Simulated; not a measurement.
## Molecular dynamics of Zr₈Al₄HC (part 1 of 4)

Zr₈Al₄HC (slab, 28 atoms in the cell), computed with DFT PBE-D3(BJ), scalar-relativistic, plane waves, PAW, no spin polarisation.

The structure derives from a Materials Project entry. The input holds or restrains some coordinates. It belongs to a series of runs on one base structure; here: dynamics from the start. Figures and captions count atoms from 1; the log counts them from 0 in places.

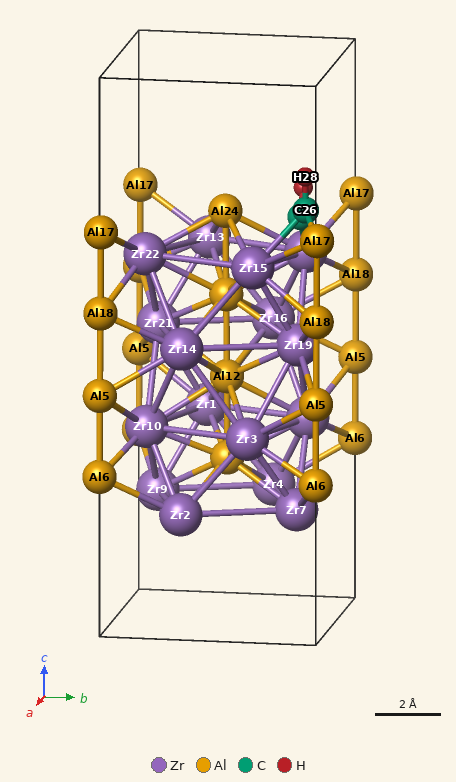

The starting structure (ball-and-stick view of the cell of the calculation, with the vacuum cut short, seen slightly off an axis; atoms are numbered from 1 in the order of the input). An atom can appear more than once, as a periodic image.

Input
```yaml
crystal:
  lattice:
    - [6.846888, 0.0, 0.0]
    - [0.0, 6.846888, 0.0]
    - [0.0, 0.0, 22.409808]
  atoms:
    - { symbol: Zr, position: [0.15646975, 0.34332472, 0.15495959] }
    - { symbol: Zr, position: [0.8485988, 0.3485988, 0.0446233] }
    - { symbol: Zr, position: [0.84472376, 0.6558949, 0.15586571] }
    - { symbol: Zr, position: [0.1514012, 0.6514012, 0.0446233] }
    - { symbol: Al, position: [0.00019985, 0.00168778, 0.22011923] }
    - { symbol: Al, position: [0.0, 0.0, 0.1046086] }
    - { symbol: Zr, position: [0.6514012, 0.8485988, 0.0446233] }
    - { symbol: Zr, position: [0.34339735, 0.84364229, 0.15531712] }
    - { symbol: Zr, position: [0.3485988, 0.1514012, 0.0446233] }
    - { symbol: Zr, position: [0.65588258, 0.15581353, 0.15519458] }
    - { symbol: Al, position: [0.5, 0.5, 0.1046086] }
    - { symbol: Al, position: [0.50024874, 0.49868291, 0.22041238] }
    - { symbol: Zr, position: [0.15069598, 0.35446922, 0.39351863] }
    - { symbol: Zr, position: [0.85234914, 0.35377303, 0.28116277] }
    - { symbol: Zr, position: [0.82508063, 0.67740324, 0.39908506] }
    - { symbol: Zr, position: [0.14700222, 0.64871638, 0.28132559] }
    - { symbol: Al, position: [0.02879167, 0.01205431, 0.45523426] }
    - { symbol: Al, position: [-0.00431007, 0.00403338, 0.3373764] }
    - { symbol: Zr, position: [0.64691435, 0.85425813, 0.27923315] }
    - { symbol: Zr, position: [0.34466145, 0.83524508, 0.39206024] }
    - { symbol: Zr, position: [0.34845056, 0.15325584, 0.28226148] }
    - { symbol: Zr, position: [0.66349057, 0.1500005, 0.40172375] }
    - { symbol: Al, position: [0.50345969, 0.49602272, 0.33742648] }
    - { symbol: Al, position: [0.49605019, 0.49042055, 0.45586036] }
    - { symbol: C, position: [0.58577813, 0.85563257, 0.45771572] }
    - { symbol: C, position: [0.77036006, 0.91243863, 0.48033009] }
    - { symbol: H, position: [0.46243285, 0.84487276, 0.49098574] }
    - { symbol: H, position: [0.78842478, 0.91325297, 0.52921131] }
basis:
  ecutwfc: 420.0
kpoints:
  mp_grid: { grid: [2, 2, 1] }
hamiltonian:
  xc: pbe
  dispersion: d3bj
scf:
  occupations: { method: fermi_dirac, width: 0.1 }
  lower_state_search: "off"
md:
  timestep: 0.5
  n_steps: 300
  ensemble: nvt_langevin
  temperature: 900.0
  initial_velocities: maxwell_boltzmann
  seed: 228231
  friction: 0.005
  constraints: [{ sites: [1, 3, 5, 6, 8, 10] }]
```

Command:
```bash
dft run input.yaml --threads 4 --pin off --max-ram 10240MiB --backend cpu --events-out ev --progress --plain --runs-dir out
```

Output
```
Warning: md: disabling space-group detection — thermal motion breaks the input geometry's symmetry, so no spatial operation reduces the k-mesh or symmetrises the density; time reversal is kept, so that k and −k are solved as one point where they differ and the mesh holds both, and exact exchange and, on two spinor components, a DFT+U term hold to it where the run has them: on two components no moment then forms, and a state that bears one, which a typed moment (crystal.atoms[].spin; refused beside efield: under a hybrid functional) reaches, can lie lower, under hf by electronvolts; crystal.symmetry.detect: false (a key that needs symmetry detection or time reversal refuses this as the deck is read) with time_reversal: false beside it drops time reversal too
Engine: dft, x86_64-unknown-linux-gnu
Pseudopotentials: kind: paw
Pseudopotential: Zr, paw, valence charge 12, recommended cutoff 420 eV (normal), Zr.paw
Pseudopotential: Al, paw, valence charge 3, recommended cutoff 420 eV (normal), Al.paw
Pseudopotential: C, paw, valence charge 4, recommended cutoff 420 eV (normal), C.paw
Pseudopotential: H, paw, valence charge 1, recommended cutoff 420 eV (normal), H.paw
Functional definition: PBE
  parameter kappa = 0.804
  parameter beta = 0.06672455060314922
  exchange = pbe_x(kappa = kappa, mu = beta*pi^2/3)
  correlation = pbe_c(beta = beta)
Crystal: 28 atoms, lattice volume = 1050.569 Å³
Basis set: ecut = 420 eV, 20575 PW (Γ), exchange–correlation on 96×96×300 points (8 copies of the dense FFT grid, shifted against one another)
Bands: 141, of which v1, the nominal top of the filled ones, is band 113 counted from 1 (112 counted from 0)
Symmetry: 1 space group operations
k-points: 4
Non-local potential: Zr, projectors of the file, l = 0: 3, l = 1: 2, l = 2: 2, l = 3: 2
Non-local potential: Al, projectors of the file, l = 0: 2, l = 1: 2, l = 2: 1
Non-local potential: C, projectors of the file, l = 0: 2, l = 1: 2, l = 2: 1
Non-local potential: H, projectors of the file, l = 0: 2, l = 1: 1
PAW form: soft (Blöchl's): semilocal exchange-correlation on the pseudo side does not see the compensation charge
PAW one-centre angular grid: Zr, 590 points (default); XC on 64 Gauss nodes
PAW one-centre angular grid: Al, 110 points (default); XC on 64 Gauss nodes
PAW one-centre angular grid: C, 110 points (default); XC on 64 Gauss nodes
PAW one-centre angular grid: H, 110 points (default); XC on 64 Gauss nodes
Initial density: superposition of atomic densities (neutral atoms: chi_scale 0, normalization atom), corrected by the library's trained network
Initial wavefunctions: pseudopotential atomic-orbital guess
Functional: x = pbe(κ = 0.804, μ = 0.2195149727645171), c = pbe(β = 0.06672455060314922)
SCF iter   1: F=—  HF=-71783.064716 eV  |F-HF|=—  |Δ(HF+E_count)|=         —  Δρ=4.70e-3  dr2=4.74e0  ethr=1.77e-3  ⟨swp⟩=7.5  Hψ=2574  notcnv=0
preconditioner: auto → LDOS  [metal: Δε(μ)=0.040 eV  Ē_g=3.843 eV  σ=0.100 eV  W_gap=0.10  n_scr=162 (ndim 8)  ℏωp=11.3 eV  f_vac=0.418  D(μ)=25.99/eV (n_scr^D=162)  β→1.0]
SCF iter   2: F=—  HF=-71782.975440 eV  |F-HF|=—  |Δ(HF+E_count)|=   8.93e-2  Δρ=1.48e-3  dr2=5.51e-2  ethr=1.77e-3  ⟨swp⟩=1.2  Hψ=653  notcnv=0
SCF iter   3: F=—  HF=-71782.975976 eV  |F-HF|=—  |Δ(HF+E_count)|=   5.37e-4  Δρ=5.12e-4  dr2=1.10e-2  ethr=2.44e-5  ⟨swp⟩=2.0  Hψ=928  notcnv=0
SCF iter   4: F=—  HF=-71782.975588 eV  |F-HF|=—  |Δ(HF+E_count)|=   3.89e-4  Δρ=1.31e-4  dr2=3.78e-4  ethr=4.85e-6  ⟨swp⟩=2.0  Hψ=766  notcnv=0
SCF iter   5: F=—  HF=-71782.975676 eV  |F-HF|=—  |Δ(HF+E_count)|=   8.80e-5  Δρ=5.34e-5  dr2=5.31e-5  ethr=1.67e-7  ⟨swp⟩=2.0  Hψ=894  notcnv=0
SCF iter   6: F=—  HF=-71782.975842 eV  |F-HF|=—  |Δ(HF+E_count)|=   1.66e-4  Δρ=1.81e-5  dr2=9.69e-6  ethr=2.35e-8  ⟨swp⟩=2.0  Hψ=783  notcnv=0
SCF iter   7: F=—  HF=-71782.975488 eV  |F-HF|=—  |Δ(HF+E_count)|=   3.53e-4  Δρ=7.20e-6  dr2=1.22e-6  ethr=4.29e-9  ⟨swp⟩=2.0  Hψ=784  notcnv=0
SCF iter   8: F=—  HF=-71782.975489 eV  |F-HF|=—  |Δ(HF+E_count)|=   4.30e-7  Δρ=2.49e-6  dr2=1.68e-7  ethr=5.40e-10  ⟨swp⟩=2.0  Hψ=855  notcnv=0
SCF iter   9: F=—  HF=-71782.975489 eV  |F-HF|=—  |Δ(HF+E_count)|=   2.97e-8  Δρ=9.98e-7  dr2=3.64e-8  ethr=1.24e-11  ⟨swp⟩=5.0  Hψ=2065  notcnv=0
SCF iter  10: F=-71782.975489 eV  HF=-71782.975489 eV  |F-HF|=3.96e-9  |Δ(HF+E_count)|=   6.90e-9  Δρ=4.04e-7  dr2=5.02e-9  ethr=1.24e-11  ⟨swp⟩=4.0  Hψ=1604  notcnv=0
SCF 1 converged in 10 iterations: F = -71782.975489 eV  dr2 = 5.02e-9
  greatest PAW one-centre occupation: 0.996 electrons in one spin orbital (limit 2), on the Zr atom at site 8 (counted from 0), in its partial waves of l = 0
md step     0: t =     0.00 fs  T =   900.0 K  F+E_penalty+E_count = -71782.97548886 eV  E_kin = 2.559348 eV  (10 SCF iters)
Initial density: handed on by an earlier stage of this run
Initial wavefunctions: those handed on with the density
iter 1 solved again at ethr=2.38e-6 eV; its pass at ethr=3.10e-3 eV (dr2=5.38e-3 eV) is discarded
SCF iter   1: F=—  HF=-71782.973638 eV  |F-HF|=—  |Δ(HF+E_count)|=         —  Δρ=6.63e-4  dr2=5.48e-3  ethr=2.38e-6  ⟨swp⟩=2.8  Hψ=2618  notcnv=0
preconditioner: auto → LDOS  [metal: Δε(μ)=0.015 eV  Ē_g=3.831 eV  σ=0.100 eV  W_gap=0.04  n_scr=162 (ndim 8)  ℏωp=11.3 eV  f_vac=0.418  D(μ)=27.53/eV (n_scr^D=202)  β→1.0]
SCF iter   2: F=—  HF=-71782.972971 eV  |F-HF|=—  |Δ(HF+E_count)|=   6.67e-4  Δρ=3.03e-4  dr2=1.57e-3  ethr=2.38e-6  ⟨swp⟩=2.8  Hψ=787  notcnv=0
SCF iter   3: F=—  HF=-71782.972649 eV  |F-HF|=—  |Δ(HF+E_count)|=   3.22e-4  Δρ=4.79e-5  dr2=3.64e-5  ethr=6.95e-7  ⟨swp⟩=2.2  Hψ=761  notcnv=0
SCF iter   4: F=—  HF=-71782.972789 eV  |F-HF|=—  |Δ(HF+E_count)|=   1.41e-4  Δρ=1.08e-5  dr2=1.96e-6  ethr=1.61e-8  ⟨swp⟩=2.0  Hψ=784  notcnv=0
SCF iter   5: F=—  HF=-71782.972431 eV  |F-HF|=—  |Δ(HF+E_count)|=   3.58e-4  Δρ=3.16e-6  dr2=1.63e-7  ethr=8.66e-10  ⟨swp⟩=2.0  Hψ=806  notcnv=0
SCF iter   6: F=-71782.972431 eV  HF=-71782.972431 eV  |F-HF|=3.06e-9  |Δ(HF+E_count)|=   1.33e-8  Δρ=9.56e-7  dr2=1.53e-8  ethr=1.24e-11  ⟨swp⟩=5.0  Hψ=2013  notcnv=0
SCF 2 converged in 6 iterations: F = -71782.972431 eV  dr2 = 1.53e-8
md step     1: t =     0.50 fs  T =   890.1 K  F+E_penalty+E_count = -71782.97243099 eV  E_kin = 2.531261 eV  (6 SCF iters, 3 dispersion substeps)
[... from here on the SCF iterations and repeated set-up lines of each step are left out, up to the last step ...]
md step     2: t =     1.00 fs  T =   869.2 K  F+E_penalty+E_count = -71782.96210397 eV  E_kin = 2.471730 eV  (6 SCF iters, 3 dispersion substeps)
md step     3: t =     1.50 fs  T =   879.3 K  F+E_penalty+E_count = -71782.94589586 eV  E_kin = 2.500463 eV  (6 SCF iters, 3 dispersion substeps)
md step     4: t =     2.00 fs  T =   876.0 K  F+E_penalty+E_count = -71782.92426667 eV  E_kin = 2.491078 eV  (6 SCF iters, 3 dispersion substeps)
md step     5: t =     2.50 fs  T =   877.1 K  F+E_penalty+E_count = -71782.89821046 eV  E_kin = 2.494304 eV  (4 SCF iters, 3 dispersion substeps)
md step     6: t =     3.00 fs  T =   879.4 K  F+E_penalty+E_count = -71782.87021579 eV  E_kin = 2.500668 eV  (4 SCF iters, 3 dispersion substeps)
md step     7: t =     3.50 fs  T =   863.3 K  F+E_penalty+E_count = -71782.84063172 eV  E_kin = 2.455005 eV  (4 SCF iters, 3 dispersion substeps)
md step     8: t =     4.00 fs  T =   865.1 K  F+E_penalty+E_count = -71782.80964868 eV  E_kin = 2.460143 eV  (4 SCF iters, 3 dispersion substeps)
md step     9: t =     4.50 fs  T =   870.4 K  F+E_penalty+E_count = -71782.77768468 eV  E_kin = 2.475098 eV  (4 SCF iters, 3 dispersion substeps)
md step    10: t =     5.00 fs  T =   875.1 K  F+E_penalty+E_count = -71782.74493807 eV  E_kin = 2.488560 eV  (6 SCF iters, 3 dispersion substeps)
md step    11: t =     5.50 fs  T =   878.7 K  F+E_penalty+E_count = -71782.71261569 eV  E_kin = 2.498706 eV  (4 SCF iters, 3 dispersion substeps)
md step    12: t =     6.00 fs  T =   862.7 K  F+E_penalty+E_count = -71782.68108850 eV  E_kin = 2.453255 eV  (4 SCF iters, 3 dispersion substeps)
md step    13: t =     6.50 fs  T =   857.4 K  F+E_penalty+E_count = -71782.64946268 eV  E_kin = 2.438065 eV  (4 SCF iters, 3 dispersion substeps)
md step    14: t =     7.00 fs  T =   866.5 K  F+E_penalty+E_count = -71782.61658240 eV  E_kin = 2.463963 eV  (4 SCF iters, 3 dispersion substeps)
md step    15: t =     7.50 fs  T =   847.6 K  F+E_penalty+E_count = -71782.58176229 eV  E_kin = 2.410401 eV  (4 SCF iters, 3 dispersion substeps)
md step    16: t =     8.00 fs  T =   840.5 K  F+E_penalty+E_count = -71782.54736543 eV  E_kin = 2.390096 eV  (4 SCF iters, 3 dispersion substeps)
md step    17: t =     8.50 fs  T =   831.0 K  F+E_penalty+E_count = -71782.51468448 eV  E_kin = 2.363228 eV  (4 SCF iters, 3 dispersion substeps)
md step    18: t =     9.00 fs  T =   840.2 K  F+E_penalty+E_count = -71782.48357315 eV  E_kin = 2.389339 eV  (4 SCF iters, 3 dispersion substeps)
md step    19: t =     9.50 fs  T =   846.1 K  F+E_penalty+E_count = -71782.45423694 eV  E_kin = 2.405954 eV  (4 SCF iters, 3 dispersion substeps)
md step    20: t =    10.00 fs  T =   860.5 K  F+E_penalty+E_count = -71782.42876892 eV  E_kin = 2.447044 eV  (6 SCF iters, 3 dispersion substeps)
md step    21: t =    10.50 fs  T =   849.8 K  F+E_penalty+E_count = -71782.40676135 eV  E_kin = 2.416588 eV  (4 SCF iters, 3 dispersion substeps)
md step    22: t =    11.00 fs  T =   863.1 K  F+E_penalty+E_count = -71782.38680152 eV  E_kin = 2.454291 eV  (4 SCF iters, 3 dispersion substeps)
md step    23: t =    11.50 fs  T =   836.4 K  F+E_penalty+E_count = -71782.37023837 eV  E_kin = 2.378595 eV  (4 SCF iters, 3 dispersion substeps)
md step    24: t =    12.00 fs  T =   809.9 K  F+E_penalty+E_count = -71782.35591882 eV  E_kin = 2.303080 eV  (4 SCF iters, 3 dispersion substeps)
md step    25: t =    12.50 fs  T =   778.3 K  F+E_penalty+E_count = -71782.34174505 eV  E_kin = 2.213393 eV  (4 SCF iters, 3 dispersion substeps)
md step    26: t =    13.00 fs  T =   790.2 K  F+E_penalty+E_count = -71782.32464999 eV  E_kin = 2.247117 eV  (4 SCF iters, 3 dispersion substeps)
md step    27: t =    13.50 fs  T =   763.0 K  F+E_penalty+E_count = -71782.30351862 eV  E_kin = 2.169645 eV  (4 SCF iters, 3 dispersion substeps)
md step    28: t =    14.00 fs  T =   764.4 K  F+E_penalty+E_count = -71782.27830621 eV  E_kin = 2.173677 eV  (4 SCF iters, 3 dispersion substeps)
md step    29: t =    14.50 fs  T =   765.0 K  F+E_penalty+E_count = -71782.24795328 eV  E_kin = 2.175342 eV  (4 SCF iters, 3 dispersion substeps)
md step    30: t =    15.00 fs  T =   745.5 K  F+E_penalty+E_count = -71782.21187245 eV  E_kin = 2.119871 eV  (6 SCF iters, 3 dispersion substeps)
md step    31: t =    15.50 fs  T =   722.4 K  F+E_penalty+E_count = -71782.17078281 eV  E_kin = 2.054268 eV  (4 SCF iters, 3 dispersion substeps)
md step    32: t =    16.00 fs  T =   723.6 K  F+E_penalty+E_count = -71782.12510785 eV  E_kin = 2.057848 eV  (4 SCF iters, 3 dispersion substeps)
md step    33: t =    16.50 fs  T =   709.7 K  F+E_penalty+E_count = -71782.07643055 eV  E_kin = 2.018278 eV  (4 SCF iters, 3 dispersion substeps)
md step    34: t =    17.00 fs  T =   680.8 K  F+E_penalty+E_count = -71782.02809264 eV  E_kin = 1.935883 eV  (4 SCF iters, 3 dispersion substeps)
md step    35: t =    17.50 fs  T =   675.8 K  F+E_penalty+E_count = -71781.98308569 eV  E_kin = 1.921791 eV  (4 SCF iters, 3 dispersion substeps)
md step    36: t =    18.00 fs  T =   658.7 K  F+E_penalty+E_count = -71781.94260438 eV  E_kin = 1.873286 eV  (4 SCF iters, 3 dispersion substeps)
md step    37: t =    18.50 fs  T =   648.3 K  F+E_penalty+E_count = -71781.90488413 eV  E_kin = 1.843714 eV  (4 SCF iters, 3 dispersion substeps)
md step    38: t =    19.00 fs  T =   645.3 K  F+E_penalty+E_count = -71781.86734510 eV  E_kin = 1.835157 eV  (4 SCF iters, 3 dispersion substeps)
md step    39: t =    19.50 fs  T =   640.8 K  F+E_penalty+E_count = -71781.82790385 eV  E_kin = 1.822170 eV  (4 SCF iters, 3 dispersion substeps)
md step    40: t =    20.00 fs  T =   604.4 K  F+E_penalty+E_count = -71781.78542968 eV  E_kin = 1.718682 eV  (6 SCF iters, 3 dispersion substeps)
md step    41: t =    20.50 fs  T =   569.8 K  F+E_penalty+E_count = -71781.74113872 eV  E_kin = 1.620244 eV  (4 SCF iters, 3 dispersion substeps)
md step    42: t =    21.00 fs  T =   551.5 K  F+E_penalty+E_count = -71781.69608003 eV  E_kin = 1.568256 eV  (4 SCF iters, 3 dispersion substeps)
md step    43: t =    21.50 fs  T =   566.4 K  F+E_penalty+E_count = -71781.65103977 eV  E_kin = 1.610736 eV  (4 SCF iters, 3 dispersion substeps)
md step    44: t =    22.00 fs  T =   543.1 K  F+E_penalty+E_count = -71781.60771725 eV  E_kin = 1.544558 eV  (4 SCF iters, 3 dispersion substeps)
md step    45: t =    22.50 fs  T =   538.6 K  F+E_penalty+E_count = -71781.56722876 eV  E_kin = 1.531661 eV  (4 SCF iters, 3 dispersion substeps)
md step    46: t =    23.00 fs  T =   515.7 K  F+E_penalty+E_count = -71781.53106875 eV  E_kin = 1.466483 eV  (4 SCF iters, 3 dispersion substeps)
md step    47: t =    23.50 fs  T =   513.5 K  F+E_penalty+E_count = -71781.50229635 eV  E_kin = 1.460322 eV  (4 SCF iters, 3 dispersion substeps)
md step    48: t =    24.00 fs  T =   533.4 K  F+E_penalty+E_count = -71781.48102563 eV  E_kin = 1.516807 eV  (4 SCF iters, 3 dispersion substeps)
md step    49: t =    24.50 fs  T =   537.2 K  F+E_penalty+E_count = -71781.46522305 eV  E_kin = 1.527729 eV  (4 SCF iters, 3 dispersion substeps)
md step    50: t =    25.00 fs  T =   520.4 K  F+E_penalty+E_count = -71781.45370796 eV  E_kin = 1.479830 eV  (6 SCF iters, 3 dispersion substeps)
md step    51: t =    25.50 fs  T =   513.0 K  F+E_penalty+E_count = -71781.44536602 eV  E_kin = 1.458916 eV  (4 SCF iters, 3 dispersion substeps)
md step    52: t =    26.00 fs  T =   505.3 K  F+E_penalty+E_count = -71781.44007360 eV  E_kin = 1.436986 eV  (4 SCF iters, 3 dispersion substeps)
md step    53: t =    26.50 fs  T =   500.3 K  F+E_penalty+E_count = -71781.43628038 eV  E_kin = 1.422817 eV  (4 SCF iters, 3 dispersion substeps)
md step    54: t =    27.00 fs  T =   485.6 K  F+E_penalty+E_count = -71781.43022360 eV  E_kin = 1.380801 eV  (4 SCF iters, 3 dispersion substeps)
```

The PBE-D3(BJ) dynamics run behind this (28 atoms in its input) took 17 min on 4 threads of Intel Xeon 6975P-C (Granite Rapids), with a peak memory of 3.5 GiB. The host was shared, and the program was a development build.
